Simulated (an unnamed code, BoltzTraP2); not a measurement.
# Carriers in Mg2NCl

How do electrons and holes move in Mg2NCl? Find the band edges, their curvature and the transport coefficients against doping.

Calculated with the unnamed code; DFT PBEsol, scalar-relativistic, plane waves, PAW.

## (1) Set-up

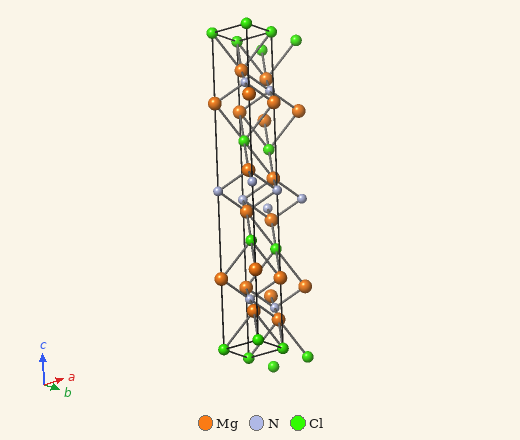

Start, viewed from a free direction; magnesium orange, nitrogen light blue, chlorine green. 1×2×1 cells are drawn. This picture shows the conventional cell, with its axes. Bonds to atoms that aren't drawn are left out. Some periodic images of atoms are drawn too.

As a file:

```
Mg N Cl
1.0
     1.66067    0.95879    6.00298
    -1.66067    0.95879    6.00298
     0.00000   -1.91757    6.00298
Mg N Cl
2 1 1
Direct
  0.22282 0.22282 0.22282
  0.77719 0.77719 0.77719
  0.50000 0.50000 0.50000
  0.00000 0.00000 0.00000
```

## (2) A first look on a coarse mesh

A coarse mesh with broad smearing shows cheaply whether there is a gap and how far the cell is from rest. The later settings follow from it.

Input file input.yaml:

```yaml
crystal:
  lattice:
    - [1.660667, 0.958786, 6.002977]
    - [-1.660667, 0.958786, 6.002977]
    - [0.0, -1.917573, 6.002977]
  atoms:
    - { symbol: Mg, position: [0.222815, 0.222815, 0.222815] }
    - { symbol: Mg, position: [0.777185, 0.777185, 0.777185] }
    - { symbol: "N", position: [0.5, 0.5, 0.5] }
    - { symbol: Cl, position: [1.0, 0.0, 0.0] }
kpoints:
  mp_grid: { grid: [6, 6, 6] }
hamiltonian:
  xc: pbesol
scf:
  occupations: { method: gaussian, width: 0.1 }
output:
  forces: true
  stress: true
  eigenvalues: true
```

Started as:

```
$ dft run input.yaml --threads 2 --pin off --max-ram 5120MiB --backend cpu --events-out ev --progress --plain --runs-dir out
```

Numbers of over 12 decimals in the logs are rounded to 6 here.

Log:

```text
basis.fft_grid_basis auto: the FFT boxes are laid along the combinations [[1, 0, -1], [0, 1, -1], [0, 0, 1]] of the cell's own vectors, 3.321, 3.321 and 6.302 Å long. The dense box has 24×24×45 points. Along the cell's own vectors, as sized, it would have 45×45×45, 3.52 times as many. Of the 12 symmetry operations that the crystal satisfies within crystal.symmetry.tolerance (time reversal apart; of a slab, those that [...]
Engine: dft, aarch64-unknown-linux-gnu
Pseudopotentials: kind: paw
Pseudopotential: Mg, paw, valence charge 10, recommended cutoff 420 eV (normal), Mg.paw
Pseudopotential: N, paw, valence charge 5, recommended cutoff 420 eV (normal), N.paw
Pseudopotential: Cl, paw, valence charge 7, recommended cutoff 420 eV (normal), Cl.paw
Functional definition: PBEsol
  exchange = pbesol_x
  correlation = pbesol_c
Crystal: 4 atoms, lattice volume = 57.349 Å³
Basis set: ecut = 420 eV, 1137 PW (Γ), FFT grids on a1−a3, a2−a3, a3, exchange–correlation on 48×48×90 points (8 copies of the dense FFT grid, shifted against one another)
Bands: 20, of which v1, the nominal top of the filled ones, is band 16 counted from 1 (15 counted from 0)
Symmetry: 12 space group operations
Space group: R-3m (ITA 166), of the structure as read, at distance tolerance 3.9e-5 Å
k-points: 32 of 216
Non-local potential: Mg, projectors of the file, l = 0: 3, l = 1: 2, l = 2: 1
Non-local potential: N, projectors of the file, l = 0: 2, l = 1: 2, l = 2: 1
Non-local potential: Cl, projectors of the file, l = 0: 2, l = 1: 2, l = 2: 2
PAW form: soft (Blöchl's): semilocal exchange-correlation on the pseudo side does not see the compensation charge
PAW frozen core: Mg, regenerated for the run's functional, and the local potential with it (the file was generated under x = pbe(κ = 0.804, μ = 0.219515), c = pbe(β = 0.066725))
PAW frozen core: N, regenerated for the run's functional, and the local potential with it (the file was generated under x = pbe(κ = 0.804, μ = 0.219515), c = pbe(β = 0.066725))
PAW frozen core: Cl, regenerated for the run's functional, and the local potential with it (the file was generated under x = pbe(κ = 0.804, μ = 0.219515), c = pbe(β = 0.066725))
PAW one-centre angular grid: Mg, 110 points (default); XC on 64 Gauss nodes
PAW one-centre angular grid: N, 110 points (default); XC on 64 Gauss nodes
PAW one-centre angular grid: Cl, 110 points (default); XC on 64 Gauss nodes
Initial density: superposition of atomic densities (neutral atoms: chi_scale 0, normalization atom), corrected by the library's trained network
Initial wavefunctions: pseudopotential atomic-orbital guess
Functional: x = pbesol(κ = 0.804, μ = 0.123457), c = pbesol(β = 0.046)
SCF iter   1: F=—  HF=-5268.249123 eV  |F-HF|=—  |Δ(HF+E_count)|=         —  Δρ=6.65e-3  dr2=2.75e-2  ethr=1.77e-3  ⟨swp⟩=5.9  Hψ=2994  notcnv=0
preconditioner: auto → none  [insulator: Δε(μ)=2.136 eV  Ē_g=11.642 eV  σ=0.100 eV  W_gap=1.00  n_scr=16 (ndim 8)  ℏωp=19.6 eV  f_vac=0.000  D(μ)=0.00/eV (n_scr^D=0)  ε∞_Penn≈3.8]
SCF iter   2: F=—  HF=-5268.240133 eV  |F-HF|=—  |Δ(HF+E_count)|=   8.99e-3  Δρ=1.42e-3  dr2=1.08e-3  ethr=8.61e-5  ⟨swp⟩=2.0  Hψ=1060  notcnv=0
SCF iter   3: F=—  HF=-5268.239822 eV  |F-HF|=—  |Δ(HF+E_count)|=   3.12e-4  Δρ=4.09e-4  dr2=5.59e-5  ethr=3.37e-6  ⟨swp⟩=2.9  Hψ=1154  notcnv=0
SCF iter   4: F=—  HF=-5268.239810 eV  |F-HF|=—  |Δ(HF+E_count)|=   1.16e-5  Δρ=9.26e-5  dr2=2.73e-6  ethr=1.75e-7  ⟨swp⟩=1.8  Hψ=754  notcnv=0
iter 5 did not close the SCF: its close was put off for the readings that it lacked (scf_convergence_deferred on its scf_iter line)
SCF iter   5: F=-5268.239811 eV  HF=-5268.239811 eV  |F-HF|=5.42e-9  |Δ(HF+E_count)|=   7.93e-7  Δρ=8.02e-6  dr2=1.64e-8  ethr=8.54e-9  ⟨swp⟩=2.1  Hψ=770  notcnv=0
SCF iter   6: F=-5268.239811 eV  HF=-5268.239811 eV  |F-HF|=1.97e-10  |Δ(HF+E_count)|=   1.13e-8  Δρ=1.41e-6  dr2=5.18e-10  ethr=5.13e-11  ⟨swp⟩=2.5  Hψ=2251  notcnv=0
SCF 1 converged in 6 iterations: F = -5268.239811 eV  dr2 = 5.18e-10
  greatest PAW one-centre occupation: 1.000 electrons in one spin orbital (limit 2), on the Mg atom at site 1 (counted from 0), in its partial waves of l = 0
SCF converged after 6 iterations
Free energy (F): -5268.239811 eV
Harris-Foulkes:  -5268.239811 eV  (|F-HF|=1.97e-10)
Internal energy: -5268.239811 eV  (E = F + TS)
E sigma→0 (E₀):  -5268.239811 eV
Fermi energy:    8.304898 eV
--- Per-component energies (eV) ---
  E_band       = -647.425576
  E_kinetic    = 444.945684
  E_local      = -3567.285312  (includes V_loc(G=0)·N_el)
  E_nonlocal   = 265.754448
  E_hartree    = 1276.266494
  E_xc         = -225.102727
  E_vxc        = -274.829805  (∫ρ·V_xc dr)
  E_paw        = -1325.819947  (= ΣΔE_a)
  E_vpaw       = -68.543706  (= ΣTr[D̂ρ^β])
  E_aug_tail   = 0.000182  (compensation charges beyond the density's cutoff)
  E_ewald      = -2137.222888
  E_core_change = 0.224255  (= ΣΔE_core)
  E_smearing   = -0.000000  (= −TS)
  E_closure    = 0.000000  (closes the sum)
  Σ components = -5268.239811   (vs F -5268.239811, Δ=0.00e0)
--- Forces (eV/Å), atoms counted from 1 ---
  atom   1  Mg    -0.00000000     0.00000000    -0.02328435
  atom   2  Mg    -0.00000000    -0.00000000     0.02328435
  atom   3  N     -0.00000000    -0.00000000     0.00000000
  atom   4  Cl     0.00000000     0.00000000     0.00000000
  max |Σ_I F_I| component: 9.25e-18 eV/Å
--- Stress (GPa, compression-positive) ---
       -2.826773       0.000000       0.000000
        0.000000      -2.826773      -0.000000
        0.000000      -0.000000      -2.372091
  P = ⅓ Tr σ = -2.6752 GPa (-26.752 kbar)
--- Band table (eV; the first three rows and the last of 32) ---
  k-point 0: bands = [... 12 lower, 4.9454, 6.2264, 7.2150, 7.2150, 9.3898, 12.4491, 15.5515, 15.9513]
  k-point 1: bands = [... 12 lower, 4.7212, 5.8365, 6.2069, 6.9949, 10.6335, 13.5043, 14.3242, 15.2650]
  k-point 2: bands = [... 12 lower, 4.0773, 4.3206, 5.9967, 6.6052, 11.9573, 12.5630, 13.8667, 14.0361]
  k-point 31: bands = [... 12 lower, 4.9552, 4.9552, 7.1887, 7.1887, 11.6580, 12.0049, 14.2222, 15.3810]
```

Run time: 0.89 s. Hardware: 2 threads of Arm Neoverse V2, shared host; peak memory 0.31 GiB; 1.6 s of CPU time.

The column dr2 measures how far the density is from self-consistency, as an energy; F and HF (Harris–Foulkes) agree once it is small.

This step gave:

```yaml
free_energy: -5268.2398 eV
pressure: -2.675 GPa
energy_per_atom: -1317.0600 eV
volume_per_atom: 14.34 Å³
vbm_k: 0, 0, 0
cbm_k: 0, 0, 0
gap_on_the_ground_state_mesh: 2.175 eV
direct_gap_on_the_ground_state_mesh: 2.175 eV
```

The cell starts stretched (-2.7 GPa), and the mesh shows a gap of 2.17 eV.

## (3) Relaxing the structure

Gaps and masses hang on the geometry, which is therefore relaxed at this level first.

input.yaml, the sections that differ from step 2:

```yaml
kpoints:
  mp_grid: { grid: [9, 9, 9] }
scf:
  occupations: { method: gaussian, width: 0.02 }
relax:
  adjacent_minimum: "off"
  f_tol: 0.005
  max_steps: 80
  cell: { stress_tol: 0.05 }
# crystal, hamiltonian, output: as in step 2
```

Log:

```text
[...]
Crystal: 4 atoms, lattice volume = 57.349 Å³
Basis set: ecut = 420 eV, 1137 PW (Γ), FFT grids on a1−a3, a2−a3, a3, exchange–correlation on 48×48×90 points (8 copies of the dense FFT grid, shifted against one another)
Bands: 20, of which v1, the nominal top of the filled ones, is band 16 counted from 1 (15 counted from 0)
Symmetry: 12 space group operations
[...]
k-points: 85 of 729
[...]
SCF iter   1: F=—  HF=-5268.250864 eV  |F-HF|=—  |Δ(HF+E_count)|=         —  Δρ=6.72e-3  dr2=2.82e-2  ethr=1.77e-3  ⟨swp⟩=6.3  Hψ=8085  notcnv=0
[...]
SCF iter   6: F=-5268.241673 eV  HF=-5268.241673 eV  |F-HF|=1.89e-10  |Δ(HF+E_count)|=   1.11e-8  Δρ=1.35e-6  dr2=4.66e-10  ethr=4.52e-11  ⟨swp⟩=2.3  Hψ=5802  notcnv=0
SCF 1 converged in 6 iterations: F = -5268.241673 eV  dr2 = 4.66e-10
[...]
relax step   1: F+E_penalty+E_count = -5268.24167255 eV  Δ(F+E_penalty+E_count) = +0.000e0 eV  max|allowed force component| = 2.134e-2 eV/Å  Δτ_max = 0.0000 Å  P = -2.672 GPa  Ω = 57.349 Å³  (6 SCF iters, dr2 threshold 1.00e-7 eV, accepted)
Crystal: 4 atoms, lattice volume = 55.903 Å³
Basis set: ecut = 420 eV, 1099 PW (Γ), FFT grids on a1−a3, a2−a3, a3, exchange–correlation on 48×48×90 points (8 copies of the dense FFT grid, shifted against one another)
[...]
iter 1 solved again at ethr=5.81e-5 eV; its pass at ethr=3.10e-3 eV (dr2=1.86e-2 eV) is discarded
[...]
SCF iter   6: F=-5268.256201 eV  HF=-5268.256201 eV  |F-HF|=6.11e-10  |Δ(HF+E_count)|=   2.12e-9  Δρ=2.34e-6  dr2=1.33e-9  ethr=1.49e-10  ⟨swp⟩=1.9  Hψ=5496  notcnv=0
SCF 2 converged in 6 iterations: F = -5268.256201 eV  dr2 = 1.33e-9
relax step   2: F+E_penalty+E_count = -5268.25620107 eV  Δ(F+E_penalty+E_count) = -1.453e-2 eV  max|allowed force component| = 1.661e-1 eV/Å  Δτ_max = 0.0141 Å  P = -0.761 GPa  Ω = 55.903 Å³  energy of the carried Pulay correction = +1.475e-3 eV  (6 SCF iters, dr2 threshold 4.00e-7 eV, accepted)
Crystal: 4 atoms, lattice volume = 55.497 Å³
[...]
SCF iter   6: F=-5268.258831 eV  HF=-5268.258831 eV  |F-HF|=6.37e-11  |Δ(HF+E_count)|=   1.39e-9  Δρ=5.84e-7  dr2=1.20e-10  ethr=1.02e-11  ⟨swp⟩=1.3  Hψ=4830  notcnv=0
SCF 3 converged in 6 iterations: F = -5268.258831 eV  dr2 = 1.20e-10
relax step   3: F+E_penalty+E_count = -5268.25883108 eV  Δ(F+E_penalty+E_count) = -2.630e-3 eV  max|allowed force component| = 1.367e-3 eV/Å  Δτ_max = 0.0070 Å  P = +0.037 GPa  Ω = 55.497 Å³  energy of the carried Pulay correction = +1.895e-3 eV  (6 SCF iters, dr2 threshold 4.00e-7 eV, accepted)
[...]
relax step   4: F+E_penalty+E_count = -5268.25883085 eV  Δ(F+E_penalty+E_count) = +2.306e-7 eV  max|allowed force component| = 2.214e-3 eV/Å  Δτ_max = 0.0006 Å  P = +0.006 GPa  Ω = 55.535 Å³  energy of the carried Pulay correction = +1.856e-3 eV  (6 SCF iters, dr2 threshold 8.47e-8 eV, accepted)
[...]
relax step   5: F+E_penalty+E_count = -5268.25725123 eV  Δ(F+E_penalty+E_count) = +1.580e-3 eV  max|allowed force component| = 1.953e-3 eV/Å  Δτ_max = 0.0000 Å  P = -0.042 GPa  Ω = 55.535 Å³  stress off target by 7.48e-2 GPa  SCF on the basis re-selected at this cell (its energy is not comparable with the rows above)  (6 SCF iters)
[...]
relax step   6: F+E_penalty+E_count = -5268.25729056 eV  Δ(F+E_penalty+E_count) = -3.933e-5 eV  max|allowed force component| = 8.487e-5 eV/Å  Δτ_max = 0.0003 Å  P = -0.002 GPa  Ω = 55.504 Å³  energy of the carried Pulay correction = +3.207e-5 eV  (6 SCF iters, dr2 threshold 1.40e-8 eV, accepted)
[...]
SCF iter   1: F=—  HF=-5268.257281 eV  |F-HF|=—  |Δ(HF+E_count)|=         —  Δρ=2.58e-6  dr2=1.17e-9  ethr=1.35e-7  ⟨swp⟩=3.0  Hψ=12216  notcnv=0
eigensolver tolerance schedule: the retry pair's looser diagonalisation over-reported the residual by 37092.95 of it (diagonalisation noise at an unbounded share of the residual, at the tolerance the schedule requests for it); recorded, not acted on — ethr = c·dr2/N_el stays at c = 1.0e-1
[...]
SCF iter   2: F=—  HF=-5268.257271 eV  |F-HF|=—  |Δ(HF+E_count)|=   9.78e-6  Δρ=1.46e-6  dr2=4.12e-10  ethr=3.65e-12  ⟨swp⟩=3.0  Hψ=4142  notcnv=0
[...]
SCF iter   8: F=-5268.257271 eV  HF=-5268.257271 eV  |F-HF|=0.00e0  |Δ(HF+E_count)|=    0.00e0  Δρ=4.25e-9  dr2=4.22e-15  ethr=1.00e-12  ⟨swp⟩=2.0  Hψ=4264  notcnv=0
SCF 7 converged in 8 iterations: F = -5268.257271 eV  dr2 = 4.22e-15
relax step   7: F+E_penalty+E_count = -5268.25727101 eV  Δ(F+E_penalty+E_count) = +1.955e-5 eV  max|allowed force component| = 8.551e-5 eV/Å  Δτ_max = 0.0000 Å  P = -0.002 GPa  Ω = 55.504 Å³  stress off target by 3.81e-3 GPa  SCF on the basis re-selected at this cell (its energy is not comparable with the rows above)  (8 SCF iters)
[...]
SCF converged after 8 iterations
Free energy (F): -5268.257271 eV
[...]
Internal energy: -5268.257271 eV  (E = F + TS)
E sigma→0 (E₀):  -5268.257271 eV
Fermi energy:    8.813810 eV
[...]
--- Forces (eV/Å), atoms counted from 1 ---
  atom   1  Mg    -0.00000000    -0.00000000     0.00008551
  atom   2  Mg     0.00000000     0.00000000    -0.00008551
  atom   3  N     -0.00000000    -0.00000000     0.00000000
  atom   4  Cl     0.00000000     0.00000000     0.00000000
  max |Σ_I F_I| component: 8.41e-30 eV/Å
--- Stress (GPa, compression-positive) ---
       -0.001455       0.000000      -0.000000
        0.000000      -0.001455       0.000000
       -0.000000       0.000000      -0.003812
  P = ⅓ Tr σ = -0.0022 GPa (-0.022 kbar)
--- Band table (eV; the first three rows and the last of 85) ---
  k-point 0: bands = [... 12 lower, 5.2669, 6.6140, 7.6344, 7.6344, 9.9931, 12.9121, 16.2546, 16.4224]
  k-point 1: bands = [... 12 lower, 5.1534, 6.5883, 6.9063, 7.5263, 10.6680, 13.5302, 15.4145, 16.3934]
  k-point 2: bands = [... 12 lower, 4.8853, 5.5971, 6.5354, 7.2716, 11.7812, 13.7346, 14.8419, 15.1181]
  k-point 84: bands = [... 12 lower, 5.1601, 5.3220, 7.0397, 7.5079, 12.7370, 13.0070, 14.5461, 15.4751]
--- Relaxed structure (5 steps of the walk, 5 accepted, 2 SCFs on fresh bases) ---
  F+E_penalty+E_count = -5268.25727101 eV   max|allowed force component| = 8.551e-5 eV/Å   (the final SCF, on the basis selected at the relaxed cell)
  cell:  # Å, volume = 55.5040 Å³
    - [1.643497, 0.948873, 5.931932]
    - [-1.643497, 0.948873, 5.931932]
    - [0, -1.897747, 5.931932]
  atoms:
    - { symbol: Mg, position: [0.223199, 0.223199, 0.223199] }
    - { symbol: Mg, position: [0.776801, 0.776801, 0.776801] }
    - { symbol: N, position: [0.500000, 0.500000, 0.5] }
    - { symbol: Cl, position: [1.0, 5.551115123125783e-17, 0.0] }
```

Wall time 14 s (2 threads); peak memory 0.38 GiB; 28 s of CPU time.

Relaxation path:

| step | energy less that of the first step (eV) | largest force component (eV/Å) | pressure (GPa) | volume (Å³) |
| --- | --- | --- | --- | --- |
| 1 | 0.0000 | 0.0213 | -2.67 | 57.35 |
| 2 | -0.0145 | 0.1661 | -0.76 | 55.90 |
| 3 | -0.0172 | 0.0014 | 0.04 | 55.50 |
| 4 | -0.0172 | 0.0022 | 0.01 | 55.54 |
| 5* | -0.0156 | 0.0020 | -0.04 | 55.54 |
| 6 | -0.0156 | 0.0001 | 0.00 | 55.50 |
| 7* | -0.0156 | 0.0001 | 0.00 | 55.50 |

Relaxation steps marked * repeat the geometry before them on a plane-wave basis chosen anew for their cell, so energy and pressure can jump there.

The run keeps the 12 symmetry operations that it works with, so distortions that break them were not tested.

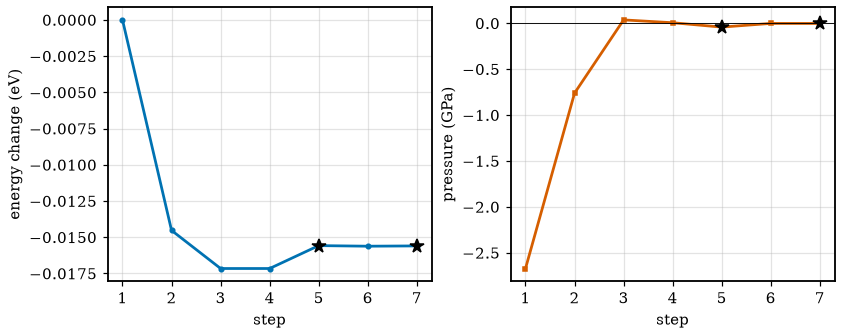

Energy and pressure along the relaxation. Stars mark steps on a basis chosen anew.

| conventional cell, symmetrised | before | after | change |
| --- | --- | --- | --- |
| a (Å) | 3.321 | 3.287 | -1.0 % |
| b (Å) | 3.321 | 3.287 | -1.0 % |
| c (Å) | 18.009 | 17.796 | -1.2 % |
| volume (Å³/atom) | 14.34 | 13.88 | -3.2 % |

Final coordinates:

```xyz
4
Lattice="1.6435 0.9489 5.9319 -1.6435 0.9489 5.9319 0.0000 -1.8977 5.9319" Properties=species:S:1:pos:R:3 pbc="T T T"
Mg    0.0000    0.0000    3.9720
Mg    0.0000    0.0000   13.8238
N     0.0000    0.0000    8.8979
Cl    1.6435    0.9489    5.9319
```

This step gave:

| Property | Result |
| --- | --- |
| free energy | -5268.2573 eV |
| pressure | -0.002241 GPa |
| energy per atom | -1317.0643 eV |
| volume per atom | 13.88 Å³ |
| gap on the ground-state mesh | 2.359 eV |
| direct gap on the ground-state mesh | 2.359 eV |

The relaxation ends with a largest force component of 8.6e-5 eV/Å and a pressure of 0.00 GPa.

## (4) Tight relaxation

The runs that follow take small differences, which need a base closer to rest than an ordinary relaxation gives.

Input file input.yaml:

```yaml
crystal:
  lattice:
    - [1.6434965372, 0.9488730035, 5.9319322633]
    - [-1.6434965372, 0.9488730035, 5.9319322633]
    - [0.0, -1.897746501, 5.9319321842]
  atoms:
    - { symbol: Mg, position: [0.2231994051, 0.2231994051, 0.2231994051] }
    - { symbol: Mg, position: [0.7768005949, 0.7768005949, 0.7768005949] }
    - { symbol: "N", position: [0.5, 0.5, 0.5] }
    - { symbol: Cl, position: [1.0, 0.0, 0.0] }
kpoints:
  mp_grid: { grid: [9, 9, 9] }
hamiltonian:
  xc: pbesol
scf:
  occupations: { method: fixed }
output:
  forces: true
  stress: true
  eigenvalues: true
relax:
  adjacent_minimum: "off"
  f_tol: 0.001
  max_steps: 60
  cell: { stress_tol: 0.01 }
```

Log:

```text
[...]
Crystal: 4 atoms, lattice volume = 55.504 Å³
Basis set: ecut = 420 eV, 1099 PW (Γ), FFT grids on a1−a3, a2−a3, a3, exchange–correlation on 48×48×90 points (8 copies of the dense FFT grid, shifted against one another)
Bands: 20, of which v1, the nominal top of the filled ones, is band 16 counted from 1 (15 counted from 0)
Symmetry: 12 space group operations
[...]
cell:  # Å, volume = 55.5040 Å³
    - [1.643497, 0.948873, 5.931932]
    - [-1.643497, 0.948873, 5.931932]
    - [0.0, -1.897747, 5.931932]
  atoms:
    - { symbol: Mg, position: [0.223199, 0.223199, 0.2231994051] }
    - { symbol: Mg, position: [0.7768005949, 0.7768005949, 0.7768005949] }
    - { symbol: N, position: [0.500000, 0.500000, 0.5] }
    - { symbol: Cl, position: [1.0, 5.551115123125783e-17, -5.551115123125783e-17] }
[key lines of the parts left out:]
SCF converged after 6 iterations
Free energy (F): -5268.257271 eV
Fermi energy:    7.634448 eV
P = ⅓ Tr σ = -0.0022 GPa (-0.022 kbar)
```

It took 4.2 s on 2 threads; peak memory 0.37 GiB; 8 s of CPU time.

Little changed from the start: no atom moved by 0.005 Å and no cell edge by 0.1 %.

(Continued in part 2 of 3.)

[Launcher and loader lines and one remark on files are left out of these logs.]

[Logs are printed without paths, hosts, clocks, repeated set-up lines and the standing remarks that a program may print on its own settings, such as how far it seeks lower states.]

[Hosts, paths, dates, database ids (printed as entryN), source tags and the programs' standing remarks are cut or masked in the printed files.]
